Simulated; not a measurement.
## Run report: B₂H₅O (charge +1), single-point calculation

B₂H₅O, charge +1, computed with RHF-CCSD(T), frozen core/def2-TZVPP.

The geometry is a minimum found at another level. The geometry comes from this level: PBE0-D4/def2-TZVP.

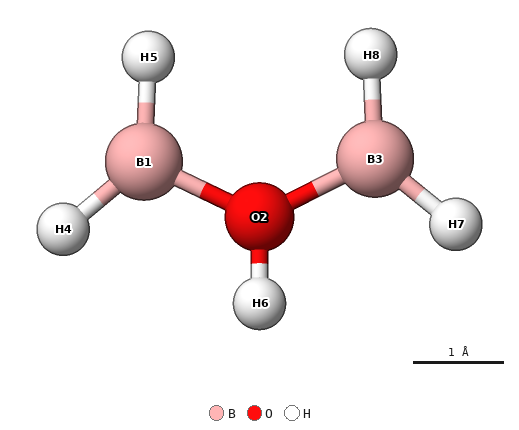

Figure 1. The structure as given in the input (ball-and-stick view, seen on its broad side; atoms are numbered from 1 in the order of the input).

## Results in brief

```csv
quantity,value
outcome,converged
total energy,−3467.6963 eV
mean-field energy,−3454.8271 eV
CCSD correlation,−12.5055 eV
(T) correction,−0.3638 eV
T1 diagnostic,0.010
SCF solution under orbital rotations,stable
hardware,"2 threads of Arm Neoverse V1, 95 GiB of memory available, shared host"
wall time,21 s (CPU time 40 s)
peak memory,1.3 GiB
```

## The input
```yaml
crystal:
  periodic: [false, false, false]
  atoms:
    - {symbol: B, position_ang: [-0.655721, -1.112323, 0.242332]}
    - {symbol: O, position_ang: [0.421484, -0.144229, 0.139023]}
    - {symbol: B, position_ang: [0.337315, 1.221293, -0.347305]}
    - {symbol: H, position_ang: [-0.323221, -2.160121, 0.672197]}
    - {symbol: H, position_ang: [-1.700394, -0.703855, -0.119530]}
    - {symbol: H, position_ang: [1.302106, -0.445609, 0.429367]}
    - {symbol: H, position_ang: [1.363644, 1.804001, -0.329396]}
    - {symbol: H, position_ang: [-0.745203, 1.540832, -0.686688]}
basis:
  gaussian: {orbitals: def2-TZVPP}
total_charge: 1
correlation: {method: ccsd_t}
```

Run as:
```bash
dft run in.yaml --threads 2 --pin off --events-out ev --progress --plain --max-ram 4352MiB
```

## What the program printed
```
Functional definition: HF
  name "HF"
  cite "Fock, Z. Phys. 61, 126 (1930) doi:10.1007/BF01340294"
  parent pbe
  exchange = exact_x
  correlation = 0
963 factors; integrals over basis functions are off by at most 1.1e-3 eV
mean field evaluation 1: about -3450.4489 eV, gradient 4.9e1 eV
mean field evaluation 2: about -3450.4485 eV, gradient 4.9e1 eV
mean field evaluation 4: about -3454.7891 eV, gradient 3.2e0 eV
mean field evaluation 8: about -3454.8270 eV, gradient 1.1e-1 eV
mean field evaluation 16: about -3454.8268 eV, gradient 4.2e-1 eV
mean field -3454.82706351 eV, -126.9625528182 hartree, gradient 6.9e-7 eV, S^2 0.000000; 0 other end points of the search recorded, 0 dependent functions left out
3 core orbitals not correlated: weight in the atoms' cores, before any rotation towards them, 1.000 or more for the frozen orbitals, at most 0.000 for the correlated occupied ones
reference -3454.82706351 eV, -126.9625528182 hartree; 8, 8 occupied and 152, 152 virtual orbitals, 963 factors
second order -11.61181965 eV of doubles, -0.00000000 eV of singles
cycle   1  -12.12837815 eV  change   -5.2e-1 eV  update   6.9e-2
cycle   2  -12.45920319 eV  change   -3.3e-1 eV  update   2.0e-2
cycle   3  -12.51211481 eV  change   -5.3e-2 eV  update   9.1e-3
cycle   4  -12.50504685 eV  change    7.1e-3 eV  update   2.0e-3
cycle   5  -12.50562794 eV  change   -5.8e-4 eV  update   8.6e-4
cycle   6  -12.50557781 eV  change    5.0e-5 eV  update   2.3e-4
cycle   7  -12.50550381 eV  change    7.4e-5 eV  update   4.9e-5
cycle   8  -12.50550949 eV  change   -5.7e-6 eV  update   1.5e-5
```

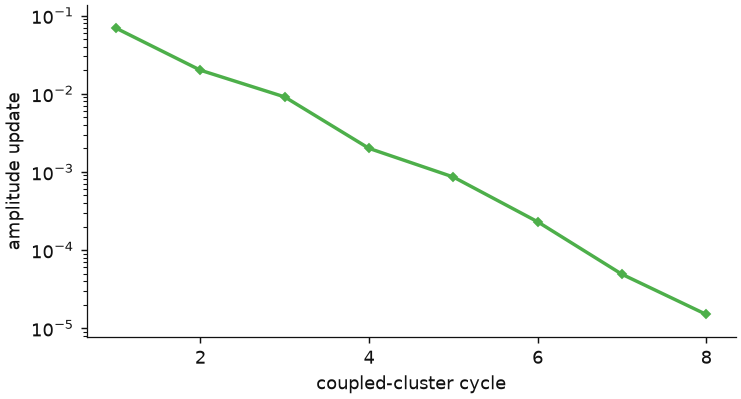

Figure 2. Convergence of the coupled-cluster equations: amplitude update against the coupled-cluster cycle. The residual falls at every step.

```
perturbative correction -0.36376814 eV, -0.0133682324 hartree
Total energy: -3467.69634113 eV, -127.4354900476 hartree
```
